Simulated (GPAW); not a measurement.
**Quasiparticle gap of BaS (Fm-3m) in GPAW**

Wanted: ground state, empty states, screening and self-energy for BaS (Fm-3m).

Method: PBE and many-body steps on it, plane waves, in GPAW 26.7.0.

### Step 1. Set-up

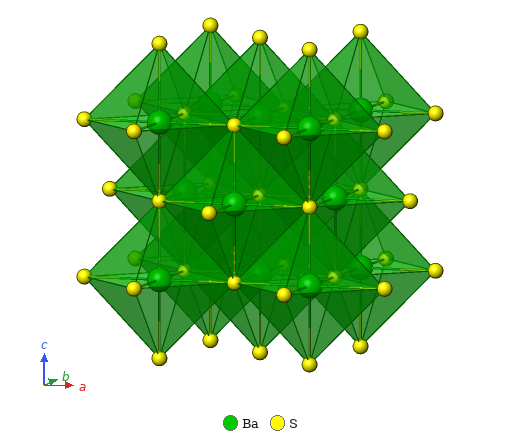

The cell as given, slightly off an axis (barium green, sulfur yellow). This picture shows the conventional cell, with its axes. Some periodic images of atoms are drawn too.

Structure file:

```cif
data_structure
_symmetry_space_group_name_H-M 'Fm-3m'
_symmetry_Int_Tables_number 225
_cell_length_a 6.3875
_cell_length_b 6.3875
_cell_length_c 6.3875
_cell_angle_alpha 90.000
_cell_angle_beta 90.000
_cell_angle_gamma 90.000
_cell_volume 260.61
loop_
_atom_site_label
_atom_site_type_symbol
_atom_site_symmetry_multiplicity
_atom_site_Wyckoff_symbol
_atom_site_fract_x
_atom_site_fract_y
_atom_site_fract_z
_atom_site_occupancy
Ba1 Ba 4 a 0.00000 0.00000 0.00000 1
S1 S 4 b 0.50000 0.00000 0.00000 1
```

The cell and positions come from the Crystallography Open Database and are kept as given unless a step says otherwise. Spin-orbit coupling is left out unless a step names it.

### Step 2. Ground state

This step: GPAW 26.7.0; DFT, PBE, plane waves, PAW.

The ground-state density comes first.

The input, run.py:

```python
import json
import numpy as np
from gpaw.mpi import world
from ase import Atoms
from gpaw import GPAW, PW, FermiDirac

atoms = Atoms(['Ba', 'S'],
    cell=[[0.0000000000, 3.1937500000, 3.1937500000],
      [3.1937500000, 0.0000000000, 3.1937500000],
      [3.1937500000, 3.1937500000, 0.0000000000]],
    scaled_positions=[[0.0000000000, 0.0000000000, 0.0000000000],
      [0.5000000000, 0.5000000000, 0.5000000000]],
    pbc=(True, True, True))
calc = GPAW(mode=PW(450),
    xc='PBE',
    kpts={'size': (6, 6, 6), 'gamma': True},
    occupations=FermiDirac(0.001),
    nbands=-7,
    convergence={'density': 1e-6, 'bands': -3},
    maxiter=100,
    txt='gs.txt')
atoms.calc = calc
res = {'energy': atoms.get_potential_energy()}
kpts = calc.get_ibz_k_points()
res['kpts'] = kpts
res['eigenvalues'] = [calc.get_eigenvalues(kpt=k) for k in range(len(kpts))]
res['n_electrons'] = calc.get_number_of_electrons()
calc.write('gs.gpw')

if world.rank == 0:
    with open('result.json', 'w') as f:
        json.dump(res, f, default=lambda x: x.tolist())
```

Launch:

```
$ mpirun -n 4 gpaw python run.py
```

Numbers of over 12 decimals in the logs are rounded to 6 here.

Output:

```text
__  _  _
 | _ |_)|_||  |
 |__||  | ||/\| - 26.7.0

Input parameters:
  mode=PW(ecut=450.000000),
  convergence={'density': 1e-06, 'bands': -3},
  kpts=MonkhorstPack(size=(6, 6, 6), gamma=True),
  maxiter=100,
  nbands=-7,
  occupations=Occupations(name='fermi-dirac', width=0.001, fixmagmom=False),
  xc=XC(name='PBE')
  [... matrices ...]
Diagonalizing LCAO Hamiltonian
Converting LCAO to pw mode

                 S

       Ba

Atoms  # Å, Bohr magnetons
|   | symbol |        x |        y |        z |    initial magnetic moments |
| 0 |     Ba | 0.000000 | 0.000000 | 0.000000 | ( 0.0000,  0.0000,  0.0000) |
| 1 |      S | 3.193750 | 3.193750 | 3.193750 | ( 0.0000,  0.0000,  0.0000) |

Unit cell  # Å
| periodic |        x |        y |        z |  lengths |    angles |
|      yes | 0.000000 | 3.193750 | 3.193750 | 4.516645 | 60.000000 |
|      yes | 3.193750 | 0.000000 | 3.193750 | 4.516645 | 60.000000 |
|      yes | 3.193750 | 3.193750 | 0.000000 | 4.516645 | 60.000000 |

Number of symmetries: 48
Symmetry operations  # r_c * U_cc + t_c -> r_c
|    | kind |            matrix            |
|  0 |  σ   |  1, 0, 0,  1, 0,-1,  1,-1, 0 |
|  1 |  C2  |  1, 0, 0,  1,-1, 0,  1, 0,-1 |
|  2 |  E   |  1, 0, 0,  0, 1, 0,  0, 0, 1 |
|  3 |  σ   |  1, 0, 0,  0, 0, 1,  0, 1, 0 |
|  4 |  C4  |  1, 0,-1,  1, 0, 0,  1,-1, 0 |
|  5 |  S6  |  1, 0,-1,  1,-1, 0,  1, 0, 0 |
|  6 |  σ   |  1, 0,-1,  0, 1,-1,  0, 0,-1 |
|  7 |  C3  |  1, 0,-1,  0, 0,-1,  0, 1,-1 |
|  8 |  S6  |  1,-1, 0,  1, 0, 0,  1, 0,-1 |
|  9 |  C4  |  1,-1, 0,  1, 0,-1,  1, 0, 0 |
| 10 |  C3  |  1,-1, 0,  0,-1, 1,  0,-1, 0 |
| 11 |  σ   |  1,-1, 0,  0,-1, 0,  0,-1, 1 |
| 12 |  σ   |  0, 1, 0,  1, 0, 0,  0, 0, 1 |
| 13 |  C4  |  0, 1, 0,  0, 1,-1, -1, 1, 0 |
| 14 |  C3  |  0, 1, 0,  0, 0, 1,  1, 0, 0 |
| 15 |  S6  |  0, 1, 0, -1, 1, 0,  0, 1,-1 |
| 16 |  C2  |  0, 1,-1,  1, 0,-1,  0, 0,-1 |
| 17 |  σ   |  0, 1,-1,  0, 1, 0, -1, 1, 0 |
| 18 |  S4  |  0, 1,-1,  0, 0,-1,  1, 0,-1 |
| 19 |  C4  |  0, 1,-1, -1, 1, 0,  0, 1, 0 |
| 20 |  C3  |  0, 0, 1,  1, 0, 0,  0, 1, 0 |
| 21 |  σ   |  0, 0, 1,  0, 1, 0,  1, 0, 0 |
| 22 |  S6  |  0, 0, 1,  0,-1, 1, -1, 0, 1 |
| 23 |  C4  |  0, 0, 1, -1, 0, 1,  0,-1, 1 |
| 24 |  S4  |  0, 0,-1,  1, 0,-1,  0, 1,-1 |
| 25 |  C3  |  0, 0,-1,  0, 1,-1,  1, 0,-1 |
| 26 |  C2  |  0, 0,-1,  0,-1, 0, -1, 0, 0 |
| 27 |  S6  |  0, 0,-1, -1, 0, 0,  0,-1, 0 |
| 28 |  S4  |  0,-1, 1,  1,-1, 0,  0,-1, 0 |
| 29 |  C4  |  0,-1, 1,  0, 0, 1, -1, 0, 1 |
| 30 |  C2  |  0,-1, 1,  0,-1, 0,  1,-1, 0 |
| 31 |  σ   |  0,-1, 1, -1, 0, 1,  0, 0, 1 |
| 32 |  C3  |  0,-1, 0,  1,-1, 0,  0,-1, 1 |
| 33 |  S6  |  0,-1, 0,  0, 0,-1, -1, 0, 0 |
| 34 |  S4  |  0,-1, 0,  0,-1, 1,  1,-1, 0 |
| 35 |  C2  |  0,-1, 0, -1, 0, 0,  0, 0,-1 |
| 36 |  C2  | -1, 1, 0,  0, 1, 0,  0, 1,-1 |
| 37 |  S6  | -1, 1, 0,  0, 1,-1,  0, 1, 0 |
| 38 |  S4  | -1, 1, 0, -1, 0, 1, -1, 0, 0 |
| 39 |  C3  | -1, 1, 0, -1, 0, 0, -1, 0, 1 |
| 40 |  S6  | -1, 0, 1,  0, 0, 1,  0,-1, 1 |
| 41 |  C2  | -1, 0, 1,  0,-1, 1,  0, 0, 1 |
| 42 |  C3  | -1, 0, 1, -1, 1, 0, -1, 0, 0 |
| 43 |  S4  | -1, 0, 1, -1, 0, 0, -1, 1, 0 |
| 44 |  C2  | -1, 0, 0,  0, 0,-1,  0,-1, 0 |
| 45 |  i   | -1, 0, 0,  0,-1, 0,  0, 0,-1 |
| 46 |  σ   | -1, 0, 0, -1, 1, 0, -1, 0, 1 |
| 47 |  C2  | -1, 0, 0, -1, 0, 1, -1, 1, 0 |

BZ-sampling:
  Number of BZ points: 216
  Number of IBZ points: 16

  Monkhorst-Pack size: [6, 6, 6]
  Monkhorst-Pack shift: [0.083333, 0.083333, 0.083333]

K-points  # in reciprocal-cell coordinates
|     |                                coordinates |     weight |
|   0 | (  0.00000000,   0.00000000,   0.00000000) | 0.00462963 |
|   1 | (  0.16666667,   0.16666667,   0.00000000) | 0.02777778 |
|   2 | (  0.16666667,   0.16666667,   0.16666667) | 0.03703704 |
|   3 | (  0.33333333,   0.16666667,   0.16666667) | 0.05555556 |
|   4 | (  0.33333333,   0.33333333,  -0.33333333) | 0.05555556 |
|   5 | (  0.33333333,   0.33333333,   0.00000000) | 0.02777778 |
|   6 | (  0.33333333,   0.33333333,   0.16666667) | 0.11111111 |
|   7 | (  0.33333333,   0.33333333,   0.33333333) | 0.03703704 |
|   8 | (  0.50000000,   0.33333333,  -0.33333333) | 0.11111111 |
|   9 | (  0.50000000,   0.33333333,  -0.16666667) | 0.05555556 |
| ... |                                            |            |
|  15 | (  0.50000000,   0.50000000,   0.50000000) | 0.01851852 |

Plane wave coefficients: 1428
Cutoff: 450.000000 eV

Spin-components: 1 (collinear spins)
Bands:           15
Projectors:      11
Spin-degeneracy: 2
Datatype:        complex128

  Storage: CPU
  Wave functions: 5_418_240 bytes (1_354_560 per core)
  Projectors: 7_946_752 bytes (1_986_688 per core)
  [... matrices ...]
Parallelization:
  kpt:    4
  domain: 1
  band:   1

Density:
  Valence electrons: 16.0
  Components: 1
  Grid points: [24 24 24]
  Charge: 0.0  # |e|

Potential:
  Grid points: [24 24 24]

species:
  Ba:
    name:    Barium
    Z:       56.0
    valence: 10
    core:    46
    charge:  0.0  # [|e|]
    compensation charges:
      type: gauss
      rc: 0.37  # [Å]
      lmax: 2
    cutoffs:
      filter: 2.06  # [Å]
      core: 2.33  # [Å]
    projectors
    | kind |    occ | energy [eV] | rcut [Å] |
    |   5s |  2.000 |     -33.644 |    1.164 |
    |   6s |  2.000 |      -3.229 |    1.164 |
    |   5p |  6.000 |     -18.744 |    1.164 |
    |    p |        |       0.000 |    1.164 |
    |    d |        |       0.000 |    1.164 |
    |    d |        |      27.211 |    1.164 |

    Using partial waves for Ba as LCAO basis

  S:
    name:    Sulfur
    Z:       16.0
    valence: 6
    core:    10
    charge:  0.0  # [|e|]
    compensation charges:
      type: gauss
      rc: 0.24  # [Å]
      lmax: 2
    cutoffs:
      filter: 1.77  # [Å]
      core: 1.66  # [Å]
    projectors
    | kind |    occ | energy [eV] | rcut [Å] |
    |   3s |  2.000 |     -17.254 |    0.974 |
    |   3p |  4.000 |      -7.008 |    0.979 |
    |    s |        |       9.957 |    0.974 |
    |    p |        |      20.203 |    0.979 |
    |    d |        |       0.000 |    0.900 |

    Using partial waves for S as LCAO basis

Reference energy: -232135.462409  # eV

eigensolver:
  PPCG
  Converge bands: -3
  niter=2

density mixing:
  MSR1-Mixer
  Pratt-step length: 0.05
  Maximum mixing coefficient: 0.75
  Old densities: 10
  SVD Regularization: 0.005
  Good broyden scale: 1.0
  Trust region scale: 1.0
  Backstep threshold: 4.0
  History deletion threshold: 6.0
  Fourier metric: weight=20.0, sigma=0.015

occupation numbers:
  Fermi-Dirac:
    width: 0.0010  # eV

poisson solver:
  ecut: 3600.000000  # eV

xc functional:
  name: PBE with 2 nearest neighbor stencil

Initialization done in: 1.192 s

convergence criteria:
- Maximum integral of absolute [dens]ity change: 1e-06 electrons / valence electron
- Maximum [total energy] change in last 3 cyles: 0.0005 eV / valence electron
- Maximum integral of absolute [eigenst]ate change: 4e-08 eV^2 / valence electron
maximum number of iterations: 100

SCF iterations
|iter     |     time |      energy | eigst |  dens |
|iter:   1|  |  -10.583186 | +1.61 |       |
|iter:   2|  |  -10.485943 | +0.55 | -1.03 |
|iter:   3|  |  -10.146256 | +0.12 | -1.08 |
|iter:   4|  |  -10.152657 | -0.75 | -1.55 |
|iter:   5|  |  -10.156645 | -1.78 | -1.91 |
|iter:   6|  |  -10.156806c| -3.00 | -2.80 |
|iter:   7|  |  -10.156812c| -3.93 | -3.50 |
|iter:   8|  |  -10.156813c| -4.74 | -3.91 |
|iter:   9|  |  -10.156813c| -5.59 | -5.14 |
|iter:  10|  |  -10.156813c| -6.63 | -5.55 |
|iter:  11|  |  -10.156813c| -7.57c| -6.60c|

Converged in 11 steps
SCF loop duration: 2.771 s (0.252 s/step)
Energy contributions relative to reference atoms: (reference = -232135.462409)
  [... matrices ...]
Energy contributions:
  Kinetic:          11.577368
  Coulomb:         -10.097637
  Zero:             -0.037831
  External:          0.000000
  Xc:              -11.598714
  Entropy:          -0.000000
  Spinorbit:         0.000000
  ----------------------------
  Free energy:     -10.156813
  Extrapolated:    -10.156813

dipole moment: (-38.646445, -38.646445, -38.646445)  # |e|*Ang

Fermi level: 6.031
Eigenvalues  # (at kpt = [0.000, 0.000, 0.000])
| band index |      eig [eV] | occ [0-2] |
|          0 |       -21.163 |     2.000 |
|          1 |        -6.250 |     2.000 |
|          2 |        -6.250 |     2.000 |
|          3 |        -6.250 |     2.000 |
|          4 |        -5.479 |     2.000 |
|          5 |         4.862 |     2.000 |
|          6 |         4.862 |     2.000 |
|          7 |         4.862 |     2.000 |
|          8 |         8.483 |     0.000 |
|          9 |         8.753 |     0.000 |
|         10 |         8.753 |     0.000 |
|         11 |         8.753 |     0.000 |
|         12 |         9.675 |     0.000 |
|         13 |         9.675 |     0.000 |
|         14 |        13.492 |     0.000 |

Gap: 2.132 eV
Transition (v -> c):
  (s=0, k=0, n=7, [0.00, 0.00, 0.00]) -> (s=0, k=12, n=8, [0.50, 0.50, 0.00])
Direct/indirect transitions are different
Direct gap: 2.262 eV
Transition at: (s=0, k=12, n=7, [0.50, 0.50, 0.00])
# Writing to gs.gpw (mode='')
  [... matrices ...]
```

It took 5.8 s on 4 MPI ranks of Arm Neoverse V1, shared host; peak memory 0.62 GiB.

Numbers from this step:

- total energy: -10.16 eV
- gap: 2.132 eV
- k of the valence top: 0, 0, 0
- k of the conduction bottom: 0.5, 0.5, 0
- least direct gap: 2.262 eV

The gap is indirect, with the least direct gap 0.13 eV higher.

### Step 3. Bands along the symmetry lines

The cheap functional maps the bands first; the places of the edges decide which points the dearer methods must see.

The input, run.py:

```python
import json
import numpy as np
from gpaw.mpi import world
from gpaw import GPAW

path = [[0.000000, 0.000000, 0.000000],
    [0.062500, 0.000000, 0.062500],
    [0.125000, 0.000000, 0.125000],
    [0.187500, 0.000000, 0.187500],
    [0.250000, 0.000000, 0.250000],
    [0.312500, 0.000000, 0.312500],
    [0.375000, 0.000000, 0.375000],
    [0.437500, 0.000000, 0.437500],
    [0.500000, 0.000000, 0.500000],
    [0.515625, 0.031250, 0.515625],
    [0.531250, 0.062500, 0.531250],
    [0.546875, 0.093750, 0.546875],
    [0.562500, 0.125000, 0.562500],
    [0.578125, 0.156250, 0.578125],
    [0.593750, 0.187500, 0.593750],
    [0.609375, 0.218750, 0.609375],
    [0.625000, 0.250000, 0.625000],
    [0.375000, 0.375000, 0.750000],
    [0.328125, 0.328125, 0.656250],
    [0.281250, 0.281250, 0.562500],
    [0.234375, 0.234375, 0.468750],
    [0.187500, 0.187500, 0.375000],
    [0.140625, 0.140625, 0.281250],
    [0.093750, 0.093750, 0.187500],
    [0.046875, 0.046875, 0.093750],
    [0.000000, 0.000000, 0.000000],
    [0.062500, 0.062500, 0.062500],
    [0.125000, 0.125000, 0.125000],
    [0.187500, 0.187500, 0.187500],
    [0.250000, 0.250000, 0.250000],
    [0.312500, 0.312500, 0.312500],
    [0.375000, 0.375000, 0.375000],
    [0.437500, 0.437500, 0.437500],
    [0.500000, 0.500000, 0.500000],
    [0.500000, 0.468750, 0.531250],
    [0.500000, 0.437500, 0.562500],
    [0.500000, 0.406250, 0.593750],
    [0.500000, 0.375000, 0.625000],
    [0.500000, 0.343750, 0.656250],
    [0.500000, 0.312500, 0.687500],
    [0.500000, 0.281250, 0.718750],
    [0.500000, 0.250000, 0.750000],
    [0.500000, 0.218750, 0.718750],
    [0.500000, 0.187500, 0.687500],
    [0.500000, 0.156250, 0.656250],
    [0.500000, 0.125000, 0.625000],
    [0.500000, 0.093750, 0.593750],
    [0.500000, 0.062500, 0.562500],
    [0.500000, 0.031250, 0.531250],
    [0.500000, 0.000000, 0.500000]]
calc = GPAW('gs.gpw').fixed_density(kpts=path,
    symmetry='off',
    nbands=18,
    convergence={'bands': 14},
    txt='bands.txt')
res = {}
kpts = calc.get_ibz_k_points()
res['kpts'] = kpts
res['eigenvalues'] = [calc.get_eigenvalues(kpt=k) for k in range(len(kpts))]
res['n_electrons'] = calc.get_number_of_electrons()

if world.rank == 0:
    with open('result.json', 'w') as f:
        json.dump(res, f, default=lambda x: x.tolist())
```

Launch:

```
$ mpirun -n 4 gpaw python run.py
```

Output:

```text
Diagonalizing LCAO Hamiltonian
Converting LCAO to pw mode
convergence criteria:
- Maximum integral of absolute [eigenst]ate change: 4e-08 eV^2 / valence electron
maximum number of iterations: 100

SCF iterations
|iter     |     time |      energy | eigst |  dens |
|iter:   1|  |             | +2.02 |       |
|iter:   2|  |             | +1.16 |       |
|iter:   3|  |             | +0.16 |       |
[...]
|iter:   8|  |             | -6.16 |       |
|iter:   9|  |             | -7.35 |       |
|iter:  10|  |             | -8.03c|       |
SCF steps: 10
  __  _  _
 | _ |_)|_||  |
 |__||  | ||/\| - 26.7.0

Input parameters:
  mode=PW(ecut=450.000000),
  convergence={'bands': 14},
  gpts=array([24, 24, 24]),
  kpts=KPoints(kpts=array([[0.      , 0.      , 0.      ],
         [0.0625  , 0.      , 0.0625  ],
         [0.125   , 0.      , 0.125   ],
         [0.1875  , 0.      , 0.1875  ],
[...]
[0.515625, 0.03125 , 0.515625],
[...]
[0.546875, 0.09375 , 0.546875],
[...]
[0.578125, 0.15625 , 0.578125],
[...]
[0.609375, 0.21875 , 0.609375],
[...]
[0.328125, 0.328125, 0.65625 ],
[...]
[0.234375, 0.234375, 0.46875 ],
[...]
[0.140625, 0.140625, 0.28125 ],
[...]
[0.046875, 0.046875, 0.09375 ],
[...]
[0.5     , 0.0625  , 0.5625  ],
         [0.5     , 0.03125 , 0.53125 ],
         [0.5     , 0.      , 0.5     ]])),
  maxiter=100,
  nbands=18,
  occupations=Occupations(name='fermi-dirac', width=0.001, fixmagmom=False),
  parallel={},
  symmetry=Symmetry(point_group=False, time_reversal=False),
  xc=XC(name='PBE')
  [... matrices ...]
timing:  # [seconds]
  Total: 0.028  # ━━━━━━━━━━━━━━━━━━━━━━━━━━━━━━━━━━━━━━━━━━━━━━━━━━━━━━━━━━━
```

The job ended after 9.2 s (4 MPI ranks; peak memory 0.67 GiB).

Numbers from this step:

```
gap                        : 2.132 eV
k of the valence top       : 0, 0, 0
k of the conduction bottom : 0.5, 0, 0.5
least direct gap           : 2.262 eV
```

The gap is 2.132 eV, as in the run before at this level.

The electronic bands at the labelled points (eV, zero at the top of the highest filled band; v1 is the highest filled band, c1 the lowest empty one):

```csv
point,v4,v3,v2,v1,c1,c2,c3,c4
Γ,-10.34,0.00,0.00,0.00,3.62,3.89,3.89,3.89
X,-10.25,-0.51,-0.13,-0.13,2.13,5.95,6.05,7.52
U,-9.75,-0.93,-0.60,-0.52,3.31,5.97,6.61,6.77
jump to K,-9.75,-0.93,-0.60,-0.52,3.31,5.97,6.61,6.77
Γ,-10.34,0.00,0.00,0.00,3.62,3.89,3.89,3.89
L,-9.11,-1.91,-1.07,-1.07,5.56,5.68,6.33,6.33
W,-9.71,-1.10,-0.48,-0.48,4.30,4.30,6.31,6.89
X,-10.25,-0.51,-0.13,-0.13,2.13,5.95,6.05,7.52
```

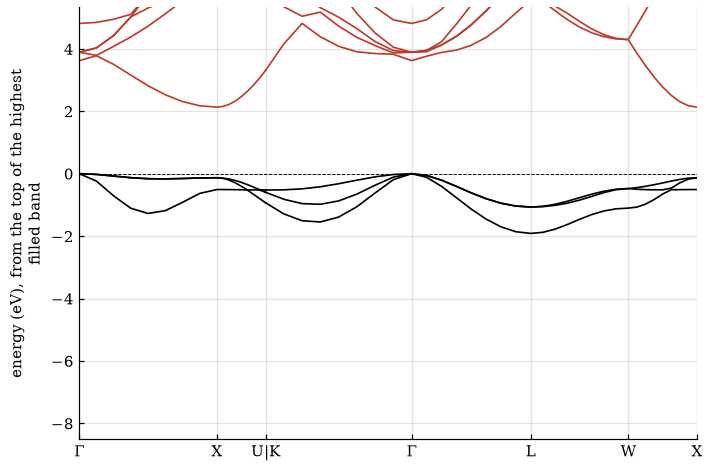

Electronic bands along the path; lines of filled and empty bands in two colours.

### Step 4. Empty states on the mesh, 4×4×4 mesh, 778 bands

The sums over transitions need many empty states on a uniform mesh; this step solves for them.

The input, run.py:

```python
import json
import numpy as np
from gpaw.mpi import world
from gpaw import GPAW

calc = GPAW('gs.gpw').fixed_density(kpts={'size': (4, 4, 4), 'gamma': True},
    parallel={'domain': 1, 'band': 1},
    txt='nscf.txt')
calc.diagonalize_full_hamiltonian(nbands=778)
calc.write('full.gpw', mode='all')
res = {}
kpts = calc.get_ibz_k_points()
res['kpts'] = kpts
res['eigenvalues'] = [calc.get_eigenvalues(kpt=k) for k in range(len(kpts))]
res['n_electrons'] = calc.get_number_of_electrons()

if world.rank == 0:
    with open('result.json', 'w') as f:
        json.dump(res, f, default=lambda x: x.tolist())
```

Launch:

```
$ mpirun -n 4 gpaw python run.py
```

Output:

```text
Diagonalizing LCAO Hamiltonian
Converting LCAO to pw mode
convergence criteria:
- Maximum integral of absolute [eigenst]ate change: 4e-08 eV^2 / valence electron
maximum number of iterations: 100

SCF iterations
|iter     |     time |      energy | eigst |  dens |
|iter:   1|  |             | +1.71 |       |
|iter:   2|  |             | +0.53 |       |
|iter:   3|  |             | -0.19 |       |
[...]
|iter:  11|  |             | -6.39 |       |
|iter:  12|  |             | -7.06 |       |
|iter:  13|  |             | -7.67c|       |
SCF steps: 13
  __  _  _
 | _ |_)|_||  |
 |__||  | ||/\| - 26.7.0

Input parameters:
  mode=PW(ecut=450.000000),
  convergence={'density': 1e-06, 'bands': -3},
  gpts=array([24, 24, 24]),
  kpts=MonkhorstPack(size=(4, 4, 4), gamma=True),
  maxiter=100,
  nbands=15,
  occupations=Occupations(name='fermi-dirac', width=0.001, fixmagmom=False),
  parallel={'domain': 1, 'band': 1},
  xc=XC(name='PBE')
Matrix size: 1411x1411
# Writing to full.gpw (mode='all')
  [... matrices ...]

timing:  # [seconds]
  Total: 9.264  # ━━━━━━━━━━━━━━━━━━━━━━━━━━━━━━━━━━━━━━━━━━━━━━━━━━━━━━━━━━━
```

The job ended after 14 s (4 MPI ranks; peak memory 1.4 GiB).

This step gave:

```
gap                                                           : 2.132 eV
k of the valence top                                          : 0, 0, 0
k of the conduction bottom                                    : 0.5, 0.5, 0
least direct gap                                              : 2.262 eV
k points computed                                             : 8
lowest point of the top converged band, above the valence top : 288.6288 eV
```

On this mesh the gap is 2.132 eV.

[end of part 1 of 2]

[Paths, hosts, dates, memory and timing lines, banners, echoed tables and standing remarks are left out of the program output.]

[Logs are printed without paths, hosts, clocks, repeated set-up lines and the standing remarks that a program may print on its own settings, such as how far it seeks lower states.]

[Runs of the session that timed out or met a known fault of the program may be left out.]

[Hosts, paths, dates, database ids (printed as entryN), source tags and the programs' standing remarks are cut or masked in the printed files.]
